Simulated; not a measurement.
# Sb_O (+1) in a 54-atom cell of CaO (Fm-3m), part 2 of 2

Wanted: the geometry of Sb_O at charge +1 in CaO (Fm-3m), and the states that it brings. We take a cell of 54 host atoms with 1 O taken out and 1 Sb put in.

Plane-wave PAW DFT, r2SCAN; relaxation and single points of a defect supercell at fixed charge in a uniform background.

So far: Starting point; Relaxing the atoms, r2SCAN.

## 2. Relaxing the atoms, r2SCAN (continued)

Level of this step: plane-wave PAW DFT, r2SCAN; relaxation of all atoms of a defect supercell at fixed charge in a uniform background; PAW set soft_1.

Step by step:

```
step  energy less that of the first step (eV)  largest force component (eV/Å)
   1                                   0.0000                          8.8560
   2                                  -5.7922                          2.9492
   3                                  -7.2955                          0.6416
   4                                  -6.7291                          1.1294
   5                                  -7.4088                          0.0563
   6                                  -7.3875                          0.1385
   7                                  -7.4138                          0.0226
   8                                  -7.4141                          0.0208
   9                                  -7.4102                          0.0712
  10                                  -7.4144                          0.0147
```

Relaxation steps 4, 6, 9 were tried and not accepted.

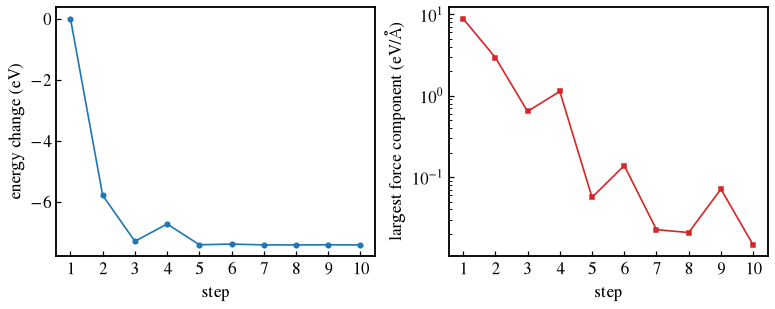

Energy and largest force along the relaxation.

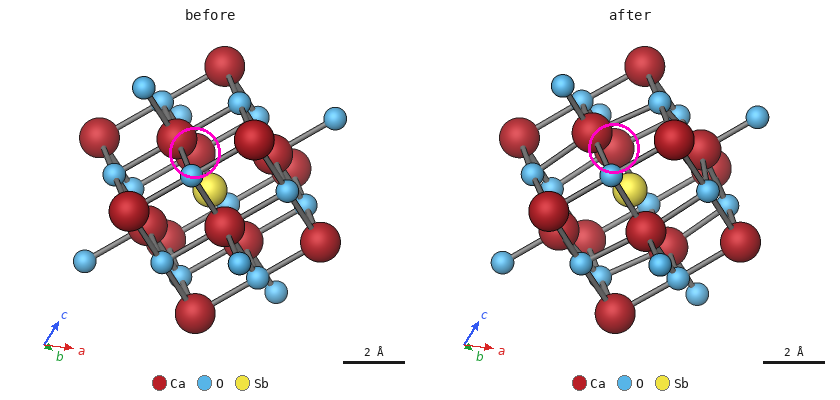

Before and after: the atoms that start within 5 Å of the centre. Ca35, which moves most, is ringed if it is among them.

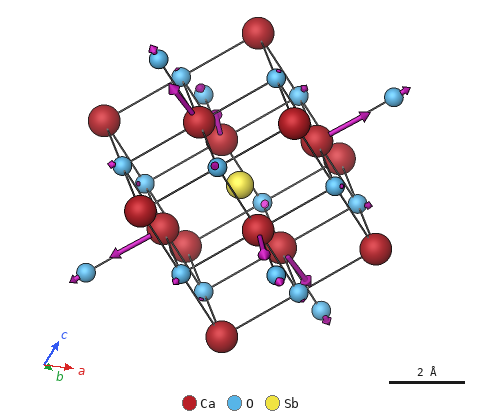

Displacements in the relaxation from the typed sites near the centre, exaggerated, the mean shift taken out; the longest in the cell stands for 0.31 Å.

The atoms that moved most (Å, from the sites as typed, ahead of the random displacement, the mean shift of all atoms taken out):

| atom | dx | dy | dz | length |
| --- | --- | --- | --- | --- |
| Ca35 | 0.310 | 0.020 | 0.020 | 0.312 |
| Ca47 | 0.019 | 0.310 | 0.021 | 0.311 |
| Ca29 | -0.019 | -0.021 | -0.310 | 0.311 |
| Ca51 | 0.019 | 0.021 | 0.310 | 0.311 |
| Ca33 | -0.019 | -0.309 | -0.020 | 0.311 |
| Ca45 | -0.309 | -0.019 | -0.019 | 0.310 |
| O18 | 0.077 | -0.003 | -0.004 | 0.077 |
| O42 | -0.003 | 0.077 | -0.004 | 0.077 |

The largest force component ends at 0.0147 eV/Å, within the tolerance of 0.02 eV/Å. The energy fell by 7.41 eV, counted from the randomly displaced start.

Neighbours of Sb28 at the end:

| atom | distance (Å) |
| --- | --- |
| Ca35 | 2.707 |
| Ca29 | 2.707 |
| Ca47 | 2.707 |
| Ca33 | 2.708 |
| Ca51 | 2.708 |
| Ca45 | 2.708 |
| O24 | 3.409 |
| O12 | 3.409 |
| O16 | 3.410 |
| O32 | 3.410 |
| O40 | 3.411 |
| O44 | 3.411 |
| O30 | 3.444 |
| O34 | 3.445 |
| O22 | 3.445 |
| O26 | 3.446 |

## 3. Levels and charges at this geometry

Defect states can disperse in a cell of this size, so the energy is taken again at a 2×2×2 shifted mesh, on the relaxed structure. This run also reports how far each state near the gap is spread.

The sampling is now a 2×2×2 shifted mesh.

The input, qp1.point/input.yaml:

```yaml
crystal:
  checkpoint: "../qp1.relax_smeared.run"
  host: checkpoint
total_charge: 1
basis:
  ecutwfc: 500
  xc_grid: 2
hamiltonian:
  xc: r2scan
  pseudopotentials: { kind: paw, paw: { folder: soft_1 } }
kpoints:
  mp_grid: { grid: [2, 2, 2], shift: [0.5, 0.5, 0.5] }
scf:
  occupations: { method: fermi_dirac, width: 0.01 }
  max_iter: 60
output:
  forces: true
  eigenvalues: true
  charged_corrections:
    epsilon: 3.85
    static_epsilon: 16.67
    defect_position: [0.5, 0.5, 0.5]
  eigenstates: { localisation: true }
  populations: true
  band_densities: [{ bands: [v1, v1] }, { bands: [c1, c1] }]
  write_density: true
  write_potential: true
  volumetric_format: npy
checkpoint:
  read: "../qp1.relax_smeared.run"
  write: "../qp1.point.run"
  compress: false
  write_wavefunctions: false
  write_every: 100000
```

Run with:

```sh
> dft run input.yaml --threads 4 --pin off --max-ram 15073MiB --backend cpu --events-out ev --progress --plain --runs-dir out
```

Numbers of over 12 decimals in the logs are rounded to 6 here.

The program printed:

```text
[...]
crystal.checkpoint: the structure is that of <dir>, a `relax` run, at its step 10: its result, under r2scan at a charge of 1 e; 54 atoms read, 0 with a starting moment; crystal.structure_sha256 for this input is
[...]
Crystal: 54 atoms, lattice volume = 744.345 Å³
Basis set: ecut = 500 eV, 18883 PW (Γ), exchange–correlation on 150×150×150 points (8 copies of the dense FFT grid, shifted against one another)
Bands: 274, of which v1, the nominal top of the filled ones, is band 220 counted from 1 (219 counted from 0)
Symmetry: 1 space group operations
[...]
k-points: 4 of 8 (time reversal used)
[...]
Stability of the state it starts from, as read at its close in the unpolarized treatment: not read negative (Ritz values of 1 − χ₀K, real part plus size of imaginary part, from 1.0 to 1.2, by its mixing steps under no symmetry)
[...]
SCF iter  10: F=-70571.335413 eV  HF=-70571.335413 eV  |F-HF|=3.15e-8  |Δ(HF+E_count)|=   2.72e-8  Δρ=2.81e-6  dr2=7.39e-8  dr2_τ=2.67e-9  ethr=2.27e-11  ⟨swp⟩=20.0  Hψ=10159  notcnv=0
SCF 1 converged in 10 iterations: F = -70571.335413 eV  dr2 = 7.39e-8
[...]
SCF converged after 10 iterations
Free energy (F): -70571.335413 eV
[...]
Internal energy: -70571.316155 eV  (E = F + TS)
E sigma→0 (E₀):  -70571.325784 eV
Entropy (-TS):   -0.019259 eV (-0.357 meV/atom)
Fermi energy:    9.098529 eV
[...]
--- Forces (eV/Å), atoms counted from 1 ---
  atom   1  Ca    -0.00135255    -0.00113669    -0.00124739
  atom   2  O      0.00148575    -0.00163092    -0.00023231
  [... 9 atoms left out ...]
  atom  12  O      0.00865031    -0.00461798    -0.01045267
  [... 3 atoms left out ...]
  atom  16  O      0.01010302    -0.00966364    -0.00378038
  [... 7 atoms left out ...]
  atom  24  O     -0.00081815     0.00811384    -0.00990278
  [... 3 atoms left out ...]
  atom  28  Sb    -0.00190605    -0.00059297     0.00077696
  atom  29  Ca     0.02483106     0.03012425    -0.01180476
  [... 3 atoms left out ...]
  atom  33  Ca     0.02266069    -0.01401146     0.02987859
  [... 1 atom left out ...]
  atom  35  Ca     0.01572661    -0.02531969    -0.02430002
  [... 9 atoms left out ...]
  atom  45  Ca    -0.01395688     0.02425591     0.02435526
  [... 1 atom left out ...]
  atom  47  Ca    -0.02194804     0.01303538    -0.02876040
  [... 3 atoms left out ...]
  atom  51  Ca    -0.02313452    -0.03209973     0.01389820
  [... 3 atoms left out ...]
  max |Σ_I F_I| component: 5.58e-2 eV/Å
--- Charged-cell corrections in eV (Makov–Payne, q = +1.000 e, ε = 3.850 of the electrons, 16.670 with the ions) ---
[...]
E_corr1          = +0.595995  (monopole, q²α_M/2εL)
  F Makov-Payne    = n/a  (the rows are of the electrons' constant alone; dft place-levels tells what screens the charge)
[...]
--- Band table (eV) ---
[...]
[... further k-points left out ...]
--- Löwdin populations: 54 sites ---
  site symbol       q [e]
     0     Ca      8.3184
     1      O      7.3616
  [... 9 atoms left out ...]
    11      O      7.3314
  [... 3 atoms left out ...]
    15      O      7.3315
  [... 7 atoms left out ...]
    23      O      7.3310
  [... 3 atoms left out ...]
    27     Sb     15.9781
    28     Ca      8.3225
  [... 3 atoms left out ...]
    32     Ca      8.3225
  [... 1 atom left out ...]
    34     Ca      8.3225
  [... 9 atoms left out ...]
    44     Ca      8.3225
  [... 1 atom left out ...]
    46     Ca      8.3225
  [... 3 atoms left out ...]
    50     Ca      8.3225
  [... 3 atoms left out ...]
  spilling = 0.018106 (of n_electrons = 440.000000)
--- Band densities, each state counted as filled ---
  window                                       electrons  max residual (eV)  cut levels
  bands: [v1, v1]                               2.000000             2.4e-7           1
  bands: [c1, c1]                               2.000000             2.4e-7           1
```

Run time: 97 s. Hardware: 4 threads of Arm Neoverse V2, shared host; peak memory 4.8 GiB.

Reading the cycles: dr2 is the Hartree energy of the density residual (eV), the measure of convergence; HF is the Harris–Foulkes estimate of the energy, which meets the free energy F at convergence.

Under r2SCAN at a 2×2×2 shifted mesh the largest force component on this structure is 0.03 eV/Å.

From eigenstates.tsv, first k-point; energies on the run's zero. The participation number counts the atoms that a state is spread over, of 54; bands count from 0.

| spin | band | energy (eV) | occupation | participation | largest share on | share |
| --- | --- | --- | --- | --- | --- | --- |
| both | 213 | 7.466 | 2.00 | 19.5 | O20 | 0.09 |
| both | 214 | 7.466 | 2.00 | 19.6 | O54 | 0.09 |
| both | 215 | 7.582 | 2.00 | 20.3 | O2 | 0.07 |
| both | 216 | 7.689 | 2.00 | 20.1 | O4 | 0.07 |
| both | 217 | 7.689 | 2.00 | 20.1 | O20 | 0.07 |
| both | 218 | 9.074 | 1.84 | 4.1 | Sb28 | 0.48 |
| both | 219 | 9.152 | 0.01 | 4.2 | Sb28 | 0.47 |
| both | 220 | 9.153 | 0.01 | 4.2 | Sb28 | 0.47 |
| both | 221 | 12.419 | 0.00 | 45.3 | Ca35 | 0.04 |
| both | 222 | 12.419 | 0.00 | 45.3 | Ca29 | 0.03 |
| both | 223 | 12.560 | 0.00 | 44.7 | Ca29 | 0.03 |

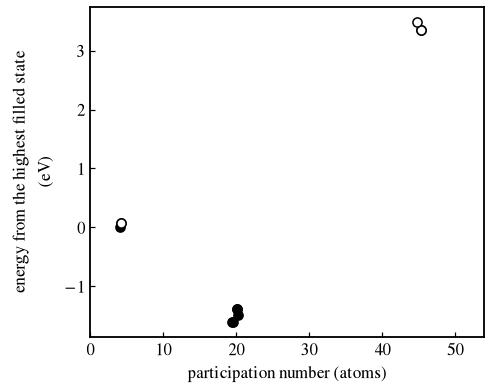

States next to the filling edge at the first k-point: energy against spread. Filled marks are occupied, open marks empty.

Valence electrons by atom (Löwdin), nearest atoms first, with the excess over far atoms of the same element, which can also hold differences between inequivalent host sites (the log counts sites from 0):

```csv
atom,distance from the centre (Å),electrons,excess
Sb28,0.01,15.978,-
Ca35,2.70,8.322,-0.008
Ca47,2.70,8.322,-0.008
Ca51,2.71,8.322,-0.008
Ca29,2.71,8.322,-0.008
Ca33,2.71,8.322,-0.008
Ca45,2.71,8.322,-0.008
O12,3.41,7.331,-0.031
```

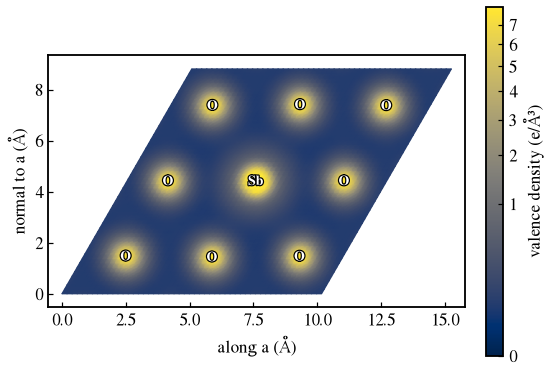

Valence density in the ac plane at fractional y = 0.500, through the centre, with atoms of O and Sb within 0.45 Å of it. It is the smooth field of the valence electrons, not physical close to the nuclei. The colour scale is stretched toward low values.

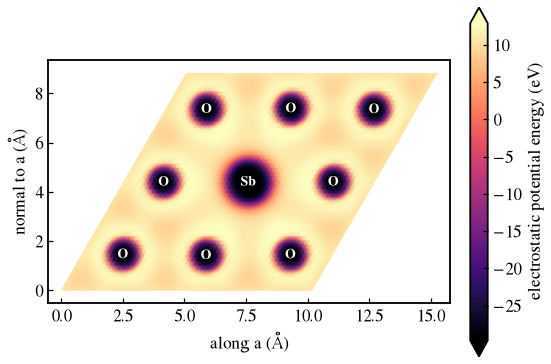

Electrostatic potential energy in the ac plane at fractional y = 0.500, through the centre, with atoms of O and Sb within 0.45 Å of it. With pseudopotentials it is smooth inside the atoms' cores, unlike the true potential.

From the caveats of place-levels on the r2SCAN run of this state at a 2×2×2 shifted mesh, each cut to its opening words:

- charge +1: it parts from the run at its places by a charge that spreads by about 1.7 Å along one vector (1.4 Å or more is wide), by the spins about the atoms, where the [...]
- charge +1: its alignment with the host at atomic sites is doubtful: the cell is too small to show whether the defect's potential has decayed: take a larger one

## 4. Summary of results

| Property | Result |
| --- | --- |
| charge | +1 |
| total moment | none, the run has no spin polarisation |
| energy over the lowest state of this charge, uncorrected | 0.56 eV |
| energy gained in the first finished relaxation of this state as set up | 7.41 eV, from the randomly displaced start |
| largest displacement from the ideal sites | 0.31 Å |
| neighbours of Sb28 | Ca 2.71, Ca 2.71, Ca 2.71, Ca 2.71, Ca 2.71, Ca 2.71 Å |
| correction by place-levels, image charge and alignment (r2SCAN) | 0.59 eV |
| move of Sb28 off its site | 0.00 Å |
| states at the filling edge | filled in part |

**Reading.** At charge +1 the cell relaxes by 7.41 eV from its start (a figure that depends in part on that start) in its first finished relaxation; after the last one (r2SCAN) atoms stand up to 0.31 Å from the ideal sites. place-levels (r2SCAN) holds charge +1 at 2 μB (lowest) and 0 μB (0.55 eV over the lowest), and puts (+1/0) at 1.61 eV above the valence top, with a gap of 4.20 eV. Another run of this charge, with another spin or start, lies 0.56 eV lower under r2SCAN at a 2×2×2 shifted mesh, so this is not the ground state. The energy fell by 7.414 eV from the randomly displaced start; against the sites as typed, Ca35 ends farthest off, by 0.31 Å, once the mean shift is taken out. Under r2SCAN at a 2×2×2 shifted mesh, some levels at the filling edge are filled in part, under a smearing of 0.01 eV. Fixed occupations did not converge here, and a width of 0.01 eV did. Keep in mind: r2SCAN makes the gap too small and tends to spread out bound carriers; spin–orbit coupling, which can matter with heavy atoms, is left out.

[Logs are printed without paths, hosts, clocks, repeated set-up lines and the standing remarks that a program may print on its own settings, such as how far it seeks lower states.]

[Hosts, paths, dates, database ids (printed as entryN), source tags and the programs' standing remarks are cut or masked in the printed files.]

[A defect's name tells the site on which it was built; relaxed atoms can leave that site.]

[For some hosts the program warned that the k-mesh of the response run may be too coarse for force constants and the static dielectric constant; such warnings are not shown here.]
